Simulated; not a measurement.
# HgS: zone-centre modes as displacements

HgS, trigonal, space group P3₂21 (No. 154), a = 4.467 Å and c = 9.760 Å. Drawn are three of the zone-centre modes. The arrows give direction and relative size of each atom's displacement. Modes computed with PBE by linear response (a plane-wave cutoff of 420 eV and 6 × 6 × 4 k-points), at the computed lattice constants.

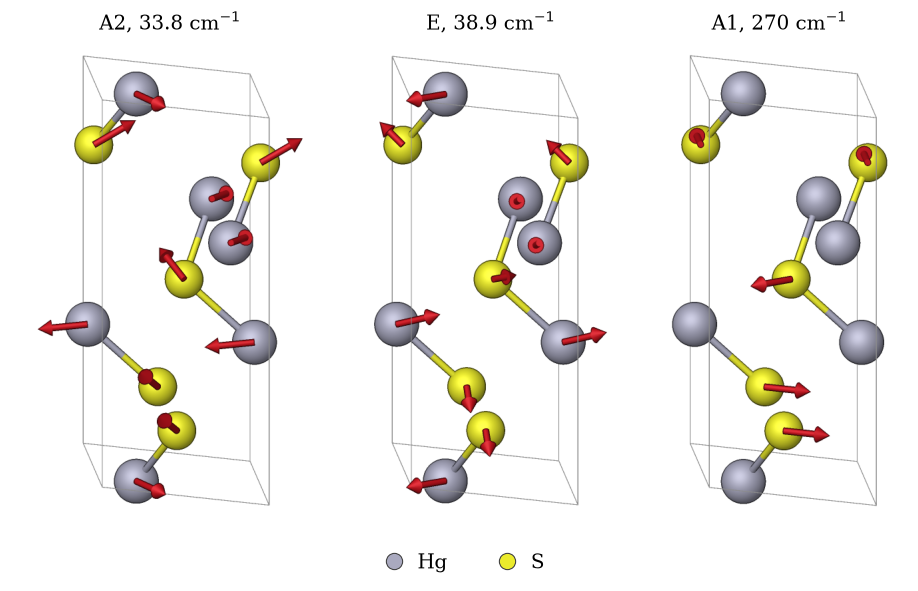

- The A2 mode at 33.8 cm⁻¹: Hg has 87 % of the kinetic energy.
- The E mode at 38.9 cm⁻¹ is twofold, so the motion can also point elsewhere; in it Hg has 94 % of the kinetic energy.
- The A1 mode at 270 cm⁻¹: S has 99 % of the kinetic energy. It absorbs no infrared light.

Its chains are held together partly by dispersion forces, which PBE leaves out, so the cell and its soft modes are uncertain.

The run (DFPT phonons, PBE, HgS, 6 atoms, k-mesh 6×6×4, cutoff 420 eV) took 6.8 min on 4 threads of Intel Xeon at 2.50GHz (Skylake/Cascade Lake), shared host.
